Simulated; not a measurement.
## Bi2Te3 (Tellurobismuthite): band gap by G0W0 on PBE

Wanted: the gap of Bi2Te3 (Tellurobismuthite) with a many-body correction, and the time that it takes.

Method: PBE, then G0W0 on it, plane waves, PAW.

**The experiments to reproduce.**

- Gap 175 ± 10 meV: direct gap in the mirror planes; Landau level spectroscopy, quoted from earlier work; film (quoted in “Electronic band structure of Sb2Te3”, 2023, arxiv:2312.07402).

- Gap 0.17 eV: experimental band gap; bulk crystal (literature value for pristine bulk) (quoted in “Vacancy and Antisite-Induced Ferromagnetism in Liquid-Phase Exfoliated Bi2Te3”, 2024, arxiv:2412.10539).

- Gap 145 meV: indirect bulk gap, separation between bulk valence band and bulk conduction band from ARPES; ARPES (He I, 21.2 eV); 300 K; film (10 quintuple layer MBE film, air-exposed for 5 min so that the conduction band is occupied) on BaF2 (111) (“Intrinsic conduction through topological surface states of insulating Bi2Te3 epitaxial thin films”, 2014, arxiv:1410.1356).

- Gap 0.15 eV: experimental band gap, approximate, quoted from earlier work; bulk crystal (quoted in “Free-electron creation at the 60° twin boundary in Bi2Te3”, 2016, pmc:4990697).

- Gap 0.14 eV: indirect optical gap from Tauc plot; FTIR optical absorption; 300 K; ceramic (individual Bi2Te3) (“Metavalently bonded tellurides: the essence of improved thermoelectric performance in elemental Te”, 2024, pmc:11014947).

This is a selection; 1 further report is not listed.

## Step 1: Set-up

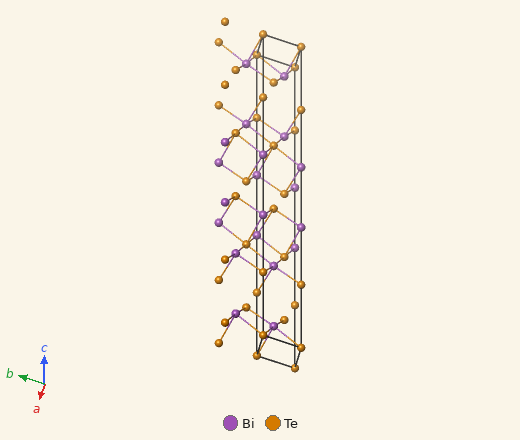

The cell as given, from a free direction (bismuth purple, tellurium orange). 1×2×1 cells are drawn. This picture shows the conventional cell, with its axes. Bonds to atoms that aren't drawn are left out. Some periodic images of atoms are drawn too.

The cell and positions come from the Crystallography Open Database and are kept as given unless a step says otherwise. Spin-orbit coupling is left out unless a step names it. The default PAW set here is soft_2. Its files were made with PBE.

## Step 2: The PBE band structure

Levels along a band path and on the mesh show where this functional puts the band edges.

This step: DFT, PBE, plane waves, PAW.

The input, input.yaml:

```yaml
crystal:
  lattice:
    - [2.193, 1.2661291403, 10.1656666667]
    - [-2.193, 1.2661291403, 10.1656666667]
    - [0.0, -2.5322582807, 10.1656666667]
  atoms:
    - { symbol: Bi, position: [0.4, 0.4, 0.4] }
    - { symbol: Bi, position: [0.6, 0.6, 0.6] }
    - { symbol: Te, position: [0.0, 0.0, 0.0] }
    - { symbol: Te, position: [0.2095, 0.2095, 0.2095] }
    - { symbol: Te, position: [0.7905, 0.7905, 0.7905] }
kpoints:
  mp_grid: { grid: [6, 6, 6] }
  band_path:
    path:
      - [[0.0, 0.0, 0.0], [0.5, 0.5, 0.5], [0.82299161, 0.17700839, 0.5]]
      - [[0.5, -0.17700839, 0.17700839], [0.5, 0.0, 0.0], [0.0, 0.0, 0.0], [0.3385042, -0.3385042, 0.0]]
      - [[0.6614958, 0.0, 0.3385042], [0.5, 0.0, 0.5], [0.0, 0.0, 0.0]]
    npoints: 10
hamiltonian:
  xc: pbe
scf:
  occupations: { method: fermi_dirac, width: 0.02 }
  n_extra_bands: 5
output:
  eigenvalues: true
  forces: true
  stress: true
  write_density: true
  write_potential: true
  elf: true
  volumetric_format: npy
```

Run with:

```
$ dft run input.yaml --threads 3 --pin off --max-ram 92160MiB --backend cuda --events-out ev --progress --plain --runs-dir out --devices 1 --max-vram 13GiB  # rebuilt from the run's record
```

Numbers of over 12 decimals in the logs are rounded to 6 here.

What it wrote:

```text
basis.fft_grid_basis auto: the FFT boxes are laid along the combinations [[1, -1, 0], [0, 1, 0], [0, -1, 1]] of the cell's own vectors, 4.386, 10.476 and 4.386 Å long. The dense box has 30×72×30 points. Along the cell's own vectors, as sized, it would have 72×72×72, 5.76 times as many. Of the 12 symmetry operations that the crystal satisfies within crystal.symmetry.tolerance (time reversal apart; of a slab, those tha [...]
scf.n_extra_bands = 5 over 39 filled bands (N_el = 78.0): the run solves 44 bands
GPUs: using 1 of 1 available (devices: 1).
Engine: dft, x86_64-unknown-linux-gnu
Pseudopotentials: kind: paw
Pseudopotential: Bi, paw, valence charge 15, recommended cutoff 420 eV (normal), Bi.paw
Pseudopotential: Te, paw, valence charge 16, recommended cutoff 420 eV (normal), Te.paw
Functional definition: PBE
  parameter kappa = 0.804
  parameter beta = 0.066725
  exchange = pbe_x(kappa = kappa, mu = beta*pi^2/3)
  correlation = pbe_c(beta = beta)
device memory: the entry about to start is reckoned to put 2.9 GiB on a device that reports 60.3 GiB free (of which the cap on the GPU budget leaves the run 13.0 GiB)
GPU FFT provider: cuFFT
GPU libraries: cuBLAS 13.8.2, cuFFT 12.4.0, cuSOLVER 12.3.4
Crystal: 5 atoms, lattice volume = 169.357 Å³
Basis set: ecut = 420 eV, 3345 PW (Γ), FFT grids on a1−a2, a2, −a2+a3, exchange–correlation on 60×144×60 points (8 copies of the dense FFT grid, shifted against one another)
Bands: 44, of which v1, the nominal top of the filled ones, is band 39 counted from 1 (38 counted from 0)
Symmetry: 12 space group operations
Space group: R-3m (ITA 166), of the structure as read, at distance tolerance 5.5e-5 Å
k-points: 32 of 216
Non-local potential: Bi, projectors of the file, l = 0: 2, l = 1: 2, l = 2: 2, l = 3: 2
Non-local potential: Te, projectors of the file, l = 0: 2, l = 1: 2, l = 2: 2, l = 3: 2
PAW form: soft (Blöchl's): semilocal exchange-correlation on the pseudo side does not see the compensation charge
PAW one-centre angular grid: Bi, 590 points (default); XC on 64 Gauss nodes
PAW one-centre angular grid: Te, 590 points (default); XC on 64 Gauss nodes
Initial density: superposition of atomic densities (neutral atoms: chi_scale 0, normalization atom), corrected by the library's trained network
Initial wavefunctions: pseudopotential atomic-orbital guess
GPU buffer pool allocated for 64800 grid points (all kernels)
GPU transforms: local potential and band sums: pruned to the plane-wave sphere, on 30×72×30
Functional: x = pbe(κ = 0.804, μ = 0.219515), c = pbe(β = 0.066725)
SCF iter   1: F=—  HF=-45734.110486 eV  |F-HF|=—  |Δ(HF+E_count)|=         —  Δρ=9.92e-4  dr2=2.39e-3  ethr=1.77e-3  ⟨swp⟩=8.5  Hψ=5977  notcnv=0
preconditioner: auto → Resta (q_TF=auto, 2.398 Å⁻¹)  ε∞=5.0  [insulator: Δε(μ)=0.295 eV  Ē_g=7.574 eV  σ=0.020 eV  W_gap=1.00  n_scr=42 (ndim 8)  ℏωp=15.1 eV  f_vac=0.015  D(μ)=0.00/eV (n_scr^D=0)  ε∞_Penn≈5.0]
SCF iter   2: F=—  HF=-45734.108058 eV  |F-HF|=—  |Δ(HF+E_count)|=   2.43e-3  Δρ=5.25e-4  dr2=5.42e-4  ethr=3.07e-6  ⟨swp⟩=3.0  Hψ=3263  notcnv=0
SCF iter   3: F=—  HF=-45734.108427 eV  |F-HF|=—  |Δ(HF+E_count)|=   3.69e-4  Δρ=2.05e-4  dr2=1.11e-4  ethr=6.95e-7  ⟨swp⟩=2.0  Hψ=2176  notcnv=0
SCF iter   4: F=—  HF=-45734.108280 eV  |F-HF|=—  |Δ(HF+E_count)|=   1.47e-4  Δρ=8.15e-5  dr2=1.80e-5  ethr=1.43e-7  ⟨swp⟩=2.0  Hψ=1695  notcnv=0
SCF iter   5: F=—  HF=-45734.108667 eV  |F-HF|=—  |Δ(HF+E_count)|=   3.87e-4  Δρ=3.70e-5  dr2=4.11e-6  ethr=2.31e-8  ⟨swp⟩=2.0  Hψ=1856  notcnv=0
SCF iter   6: F=—  HF=-45734.108669 eV  |F-HF|=—  |Δ(HF+E_count)|=   1.64e-6  Δρ=9.41e-6  dr2=1.77e-7  ethr=5.27e-9  ⟨swp⟩=3.0  Hψ=2671  notcnv=0
SCF iter   7: F=-45734.108669 eV  HF=-45734.108669 eV  |F-HF|=1.02e-8  |Δ(HF+E_count)|=   2.67e-7  Δρ=2.25e-6  dr2=1.21e-8  ethr=1.28e-10  ⟨swp⟩=13.6  Hψ=14930  notcnv=0
SCF 1 converged in 7 iterations: F = -45734.108669 eV  dr2 = 1.21e-8
  greatest PAW one-centre occupation: 0.998 electrons in one spin orbital (limit 2), on the Te atom at site 3 (counted from 0), in its partial waves of l = 2
device memory: the entry about to start is reckoned to put 2.7 GiB on a device that reports 56.9 GiB free (of which the cap on the GPU budget leaves the run 13.0 GiB)
NSCF: frozen V_eff on 73 k-points
SCF converged after 7 iterations
Free energy (F): -45734.108669 eV
Harris-Foulkes:  -45734.108669 eV  (|F-HF|=1.02e-8)
Internal energy: -45734.108667 eV  (E = F + TS)
E sigma→0 (E₀):  -45734.108668 eV
Entropy (-TS):   -0.000002 eV (-0.000 meV/atom)
Fermi energy:    9.463569 eV
--- Per-component energies (eV) ---
  E_band       = -991.203441
  E_kinetic    = 1144.357257
  E_local      = -6864.285182  (includes V_loc(G=0)·N_el)
  E_nonlocal   = 191.558014
  E_hartree    = 3425.222833
  E_xc         = -676.521135
  E_vxc        = -601.948149  (∫ρ·V_xc dr)
  E_paw        = -35312.415321  (= ΣΔE_a)
  E_vpaw       = -1711.330630  (= ΣTr[D̂ρ^β])
  E_aug_tail   = -0.001460  (compensation charges beyond the density's cutoff)
  E_ewald      = -7642.023672
  E_smearing   = -0.000002  (= −TS)
  E_closure    = 0.000000  (closes the sum)
  Σ components = -45734.108669   (vs F -45734.108669, Δ=0.00e0)
--- Forces (eV/Å), atoms counted from 1 ---
  atom   1  Bi     0.00000000    -0.00000000     0.02504777
  atom   2  Bi     0.00000000     0.00000000    -0.02504777
  atom   3  Te    -0.00000000    -0.00000000    -0.00000000
  atom   4  Te     0.00000000    -0.00000000     0.03813222
  atom   5  Te     0.00000000     0.00000000    -0.03813222
  max |Σ_I F_I| component: 1.39e-17 eV/Å
--- Stress (GPa, compression-positive) ---
        1.960041       0.000000      -0.000000
        0.000000       1.960041       0.000000
       -0.000000       0.000000       1.784027
  P = ⅓ Tr σ = 1.9014 GPa (19.014 kbar)
--- Band table (eV; the first three rows and the last of 32) ---
  k-point 0: bands = [... 35 lower, 7.6100, 8.4485, 8.4485, 9.3176, 9.6095, 9.9686, 9.9686, 11.2879, ... 1 higher]
  k-point 1: bands = [... 35 lower, 7.8743, 8.2304, 8.3334, 8.7676, 10.4825, 10.6847, 10.8197, 11.3400, ... 1 higher]
  k-point 2: bands = [... 35 lower, 6.7631, 7.9077, 8.3818, 8.7047, 10.1797, 10.5791, 11.1348, 12.0572, ... 1 higher]
  k-point 31: bands = [... 35 lower, 7.9047, 8.1573, 8.1573, 8.8751, 10.1606, 10.4508, 10.4508, 10.9608, ... 1 higher]
```

The job ended after 8.9 s (1 × NVIDIA H100 80GB HBM3 (shared by 6 runs) with 3 threads of AMD EPYC 7R13 (Zen 3), shared host; peak memory 1 GiB).

In the SCF lines HF is the Harris–Foulkes energy and dr2 the Hartree energy of the density residual, in eV; the loop may stop once dr2 is under the threshold and the program's other checks hold. Hψ counts applications of the Hamiltonian.

This step gave:

```
pressure             : 1.901 GPa
filled bands         : 39
gap                  : 0.2919 eV
valence top at       : Γ
conduction bottom at : Γ
least direct gap     : 0.2919 eV
```

Over mesh and path the gap is 0.292 eV, direct, at k = Γ.

The electronic bands at the labelled points (eV, zero at the top of the highest nominally filled band):

| point | band 36 | band 37 | band 38 | band 39 | band 40 | band 41 | band 42 | band 43 |
| --- | --- | --- | --- | --- | --- | --- | --- | --- |
| Γ | -1.71 | -0.87 | -0.87 | 0.00 | 0.29 | 0.65 | 0.65 | 1.97 |
| T | -1.41 | -1.16 | -1.16 | -0.44 | 0.84 | 1.13 | 1.13 | 1.64 |
| H2 | -2.56 | -1.95 | -0.98 | -0.78 | 1.20 | 1.45 | 2.52 | 3.24 |
| jump to H0 | -2.56 | -1.95 | -0.98 | -0.78 | 1.20 | 1.45 | 2.52 | 3.24 |
| L | -2.91 | -2.42 | -0.92 | -0.51 | 0.58 | 1.06 | 2.75 | 2.79 |
| Γ | -1.71 | -0.87 | -0.87 | 0.00 | 0.29 | 0.65 | 0.65 | 1.97 |
| S0 | -2.97 | -1.62 | -1.39 | -0.65 | 1.08 | 2.01 | 2.05 | 3.63 |
| jump to S2 | -2.97 | -1.62 | -1.39 | -0.65 | 1.08 | 2.01 | 2.05 | 3.63 |
| F | -1.99 | -1.82 | -1.55 | -0.96 | 0.85 | 1.52 | 2.05 | 2.65 |
| Γ | -1.71 | -0.87 | -0.87 | 0.00 | 0.29 | 0.65 | 0.65 | 1.97 |

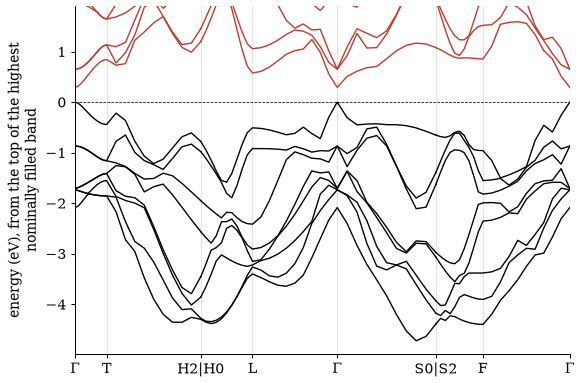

Electronic bands along the path; lines of filled and empty bands in two colours.

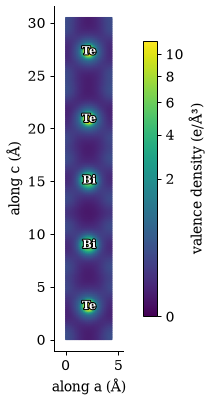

Valence density in the ac plane of the conventional cell at fractional y = 0.000, with atoms of Bi and Te within 0.2 Å of it. It is the smooth field of the valence electrons, not physical close to the nuclei. The map starts off the cell's origin, so that atoms lie inside it. The colour scale is stretched toward low values.

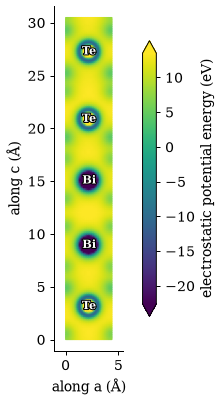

Electrostatic potential energy in the ac plane of the conventional cell at fractional y = 0.000, with atoms of Bi and Te within 0.2 Å of it. With pseudopotentials it is smooth inside the atoms' cores, unlike the true potential. The map starts off the cell's origin, so that atoms lie inside it.

## Step 3: G0W0 on the 4×4×4 mesh

G0W0 replaces the xc potential by a self-energy built once from the orbitals of the start. Levels are corrected in the window of bands that the input names, at points of the mesh.

This step: G0W0 on PBE, plane waves, PAW.

input.yaml, the sections that differ from step 2:

```yaml
kpoints:
  mp_grid: { grid: [4, 4, 4] }
scf:
  occupations: { method: fixed }
gw:
  n_empty_bands: 1087
  ecut_chi: 200.0
  qp_bands: [v2, c2]
  qp_kpoints: band_edges
  screening: { model: contour_deformation }
# crystal, hamiltonian: as in step 2
# output: removed
```

What it wrote:

```text
GPUs: using 1 of 1 available (devices: 1).
[...]
GPU FFT provider: cuFFT
GPU libraries: cuBLAS 13.8.2, cuFFT 12.4.0, cuSOLVER 12.3.4
Crystal: 5 atoms, lattice volume = 169.357 Å³
Basis set: ecut = 420 eV, 3345 PW (Γ)
Bands: 47, of which v1, the nominal top of the filled ones, is band 39 counted from 1 (38 counted from 0)
Symmetry: 12 space group operations
[...]
k-points: 13 of 64
[...]
GPU buffer pool allocated for 373248 grid points (all kernels)
[...]
SCF iter   1: F=—  HF=-45734.113925 eV  |F-HF|=—  |Δ(HF+E_count)|=         —  Δρ=1.01e-3  dr2=2.67e-3  ethr=1.77e-3  ⟨swp⟩=5.2  Hψ=2030  notcnv=0  defer=71
[...]
SCF iter   7: F=-45734.111013 eV  HF=-45734.111013 eV  |F-HF|=1.02e-10  |Δ(HF+E_count)|=   2.63e-7  Δρ=2.79e-6  dr2=1.35e-8  ethr=1.28e-10  ⟨swp⟩=11.3  Hψ=2739  notcnv=0
SCF 1 converged in 7 iterations: F = -45734.111013 eV  dr2 = 1.35e-8
[...]
NSCF: frozen V_eff on 13 k-points
the band table was solved once the SCF had ended and its energy, with any forces and stress, was formed, with the checks that follow a solve (2522 applications of the Hamiltonian). They found nothing against the state; the energy, forces and stress were not computed again (output.eigenvalues in the input reference)
[...]
G₀W₀ screening: q 1/13
[... further progress lines ...]
[...]
SCF converged after 7 iterations
Free energy (F): -45734.111013 eV
[...]
Internal energy: -45734.111013 eV  (E = F + TS)
E sigma→0 (E₀):  -45734.111013 eV
Fermi energy:    9.314846 eV
[...]
--- Band table (eV; the first three rows and the last of 13) ---
  k-point 0: bands = [... 35 lower, 7.6072, 8.4498, 8.4498, 9.3148, 9.6120, 9.9675, 9.9675, 11.2870, ... 4 higher]
  k-point 1: bands = [... 35 lower, 7.2935, 8.3348, 8.4376, 8.7001, 10.3347, 10.7445, 10.7789, 11.8306, ... 4 higher]
  k-point 2: bands = [... 35 lower, 6.4065, 6.9024, 8.4003, 8.8063, 9.8946, 10.3731, 12.0634, 12.1010, ... 4 higher]
  k-point 12: bands = [... 35 lower, 7.9025, 8.1598, 8.1598, 8.8749, 10.1603, 10.4495, 10.4495, 10.9607, ... 4 higher]
--- G₀W₀: contour deformation, 8 samples at zero and on the imaginary axis and 1 off it, 64 q-points, 1087 empty bands' worth ---
  eigenvalues of the whole cell's RPA ε∞ on this k-mesh (on a slab, of 1 + 4πα/V) = 47.3854, 47.3854, 54.3972; static W/v taken at q = 0 is 0.022305
  gw.qp_kpoints: band_edges: 8 of 13 stored k-points solved, in 1 pass; an edge of the gap read off the rows below is read off those points alone
    valence top: of the k-points left out ik 1 came nearest to being solved in a further pass, in band 39 (counted from 1, as in the quasiparticle table): it holds the edge there only if its correction is more favourable than any solved in that band by at least 0.573 eV; those differ by 0.091 eV
    conduction bottom: of the k-points left out ik 1 came nearest to being solved in a further pass, in band 40 (counted from 1, as in the quasiparticle table): it holds the edge there only if its correction is more favourable than any solved in that band by at least 0.687 eV; those differ by 0.063 eV
    ik  band        ε_KS         Σx   Σc(E_QP)       V_xc       Z   E_QP_lin       E_QP  E_QP is
     0    38      8.4498   -15.3293     0.9478   -13.8783  0.7384     7.9342     7.9466  root
     0    39      9.3148   -14.6093    -0.1877   -14.3399  0.7519     8.8501     8.8579  root
     0    40      9.6120   -10.0424    -3.0298   -12.8399  0.7698     9.3799     9.3797  root
     0    41      9.9675   -10.0316    -3.0892   -12.8830  0.7585     9.7302     9.7297  root
     2    38      8.4003   -15.2981     0.9431   -13.8473  0.7382     7.8813     7.8926  root
     2    39      8.8063   -14.7723     0.2487   -14.0409  0.7489     8.3145     8.3235  root
     2    40      9.8946    -9.8159    -3.1387   -12.7273  0.7682     9.6677     9.6673  root
     2    41     10.3731    -9.9764    -3.1687   -12.9172  0.7565    10.1460    10.1452  root
     5    38      7.5378   -14.3934     1.0665   -12.8380  0.7302     7.0381     7.0489  root
     5    39      8.8376   -15.2386     0.4518   -14.2995  0.7475     8.3410     8.3503  root
     5    40     10.4650   -10.2117    -3.3219   -13.3286  0.7581    10.2605    10.2601  root
     5    41     11.6061   -10.7247    -3.7568   -14.2691  0.7367    11.3953    11.3937  root
     6    38      7.7669   -15.1143     1.3947   -13.2243  0.7153     7.2686     7.2717  root
     6    39      8.3572   -14.8921     0.6541   -13.7322  0.7426     7.8408     7.8514  root
     6    40     10.1708    -9.5247    -3.1078   -12.3918  0.7666     9.9304     9.9301  root
     6    41     10.8363    -9.1620    -3.6353   -12.5481  0.7477    10.5880    10.5871  root
     7    38      8.3240   -15.2630     1.0109   -13.7551  0.7348     7.8152     7.8270  root
     7    39      9.0490   -14.2249    -0.1899   -13.9995  0.7526     8.6266     8.6337  root
     7    40      9.9222   -10.4819    -3.0031   -13.2168  0.7579     9.6548     9.6540  root
     7    41     10.1661   -10.1328    -3.1703   -13.0655  0.7526     9.9297     9.9286  root
     8    38      8.5427   -15.3730     0.8894   -13.9831  0.7403     8.0307     8.0422  root
     8    39      9.0360   -14.8756     0.1426   -14.2588  0.7508     8.5533     8.5619  root
     8    40      9.9891   -10.1436    -3.1984   -13.1225  0.7663     9.7700     9.7696  root
     8    41     10.4046   -10.1709    -3.2210   -13.1687  0.7544    10.1822    10.1815  root
    11    38      8.3857   -15.1129     0.7693   -13.8542  0.7396     7.8855     7.8963  root
    11    39      8.5816   -14.9679     0.4325   -14.0385  0.7472     8.0746     8.0847  root
    11    40     10.4636    -9.7587    -3.2944   -12.8345  0.7599    10.2455    10.2451  root
    11    41     10.4927    -9.8909    -3.2195   -12.8803  0.7601    10.2631    10.2626  root
    12    38      8.1598   -15.2913     1.1743   -13.6238  0.7278     7.6568     7.6666  root
    12    39      8.8749   -14.5522     0.1158   -14.0205  0.7474     8.4508     8.4589  root
    12    40     10.1603   -10.2181    -3.2724   -13.2340  0.7493     9.9048     9.9038  root
    12    41     10.4495   -10.2434    -3.3257   -13.3376  0.7443    10.2186    10.2180  root
```

The job ended after 2.2 min (1 × NVIDIA H100 80GB HBM3 (shared by 6 runs) with 3 threads; peak memory 4.5 GiB).

This step gave:

```
bands summed                                    : 1126
RPA ε∞ on this mesh (eigenvalues)               : 47.39, 47.39, 54.40
plane waves in the screening matrix             : 1073
q-points in the mesh                            : 64
G0W0 gap over the corrected points              : 0.5218 eV
k of the valence top                            : 0, 0, 0
k of the conduction bottom                      : 0, 0, 0
starting gap on the mesh                        : 0.2971 eV
Z at the valence top                            : 0.7519
Z at the conduction bottom                      : 0.7698
least direct G0W0 gap over the corrected points : 0.5218 eV
```

Over 8 of 13 irreducible mesh points the G0W0 gap is 0.522 eV, direct, at k = Γ. The PBE gap of this run on the mesh is 0.297 eV. The two states that bound the G0W0 gap lie that far apart at the start, so the correction of the gap is 0.522 − 0.297 = +0.225 eV. The start of this run differs from the step before in mesh (6×6×6 and 4×4×4) and occupations.

Labels follow the order of the start: v1 is the top filled band, c1 the lowest empty one; levels that stay degenerate share a row, the window can cut a multiplet, doubted levels are not marked in this list, bands outside the window were not corrected, and the list may be a part of the corrected levels. The levels before and after the correction (eV, zero at the valence-band top of each column):

|  | conduction bottom | valence top |
| --- | --- | --- |
| Kohn-Sham | 0.30 | 0.00 |
| G0W0 | 0.52 | 0.00 |

|  | level | occupation | energy (eV) |
| --- | --- | --- | --- |
| Kohn-Sham | Γ v2 | 2 | -0.865 |
| Kohn-Sham | Γ v1 | 2 | 0.000 |
| Kohn-Sham | Γ c1 | 0 | 0.297 |
| Kohn-Sham | Γ c2 | 0 | 0.653 |
| G0W0 | Γ v2 | 2 | -0.911 |
| G0W0 | Γ v1 | 2 | 0.000 |
| G0W0 | Γ c1 | 0 | 0.522 |
| G0W0 | Γ c2 | 0 | 0.872 |

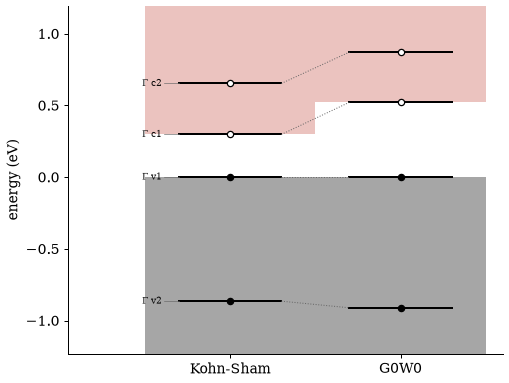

Levels before and after the correction. Shaded: valence and conduction bands. Filled marks are occupied levels, open marks empty ones.

The parts of the quasiparticle energy for the two states that bound the G0W0 gap, in eV on the run's own scale (QP = start + Σx + Σc − Vxc, with Σc at the quasiparticle energy):

| edge | k | band | start | Σx | Σc | Vxc | Z | QP |
| --- | --- | --- | --- | --- | --- | --- | --- | --- |
| valence top | Γ | 39 | 9.315 | −14.609 | −0.188 | −14.340 | 0.752 | 8.858 |
| conduction bottom | Γ | 40 | 9.612 | −10.042 | −3.030 | −12.840 | 0.770 | 9.380 |

[end of part 1 of 2]

[Paths, hosts, dates, memory and timing lines, banners, echoed tables and standing remarks are left out of the program output.]

[Logs are printed without paths, hosts, clocks, repeated set-up lines and the standing remarks that a program may print on its own settings, such as how far it seeks lower states.]

[Runs of the session that timed out or met a known fault of the program may be left out.]

[Cells called generated may have been cut or substituted from an entry of the Crystallography Open Database or the Materials Project.]

[Hosts, paths, dates, database ids (printed as entryN), source tags and the programs' standing remarks are cut or masked in the printed files.]

[Where an RPA ε∞ is given, it is that of the G0W0 mesh and is not shown converged in it. Names of k-points follow the symmetry that the program found, which can be lower than the space group named. Band edges on a path are those of the sampled points; other points can move an edge, and change direct to indirect where valleys lie close.]

[Hybrid gaps are those of their k-mesh and are not shown converged in it.]
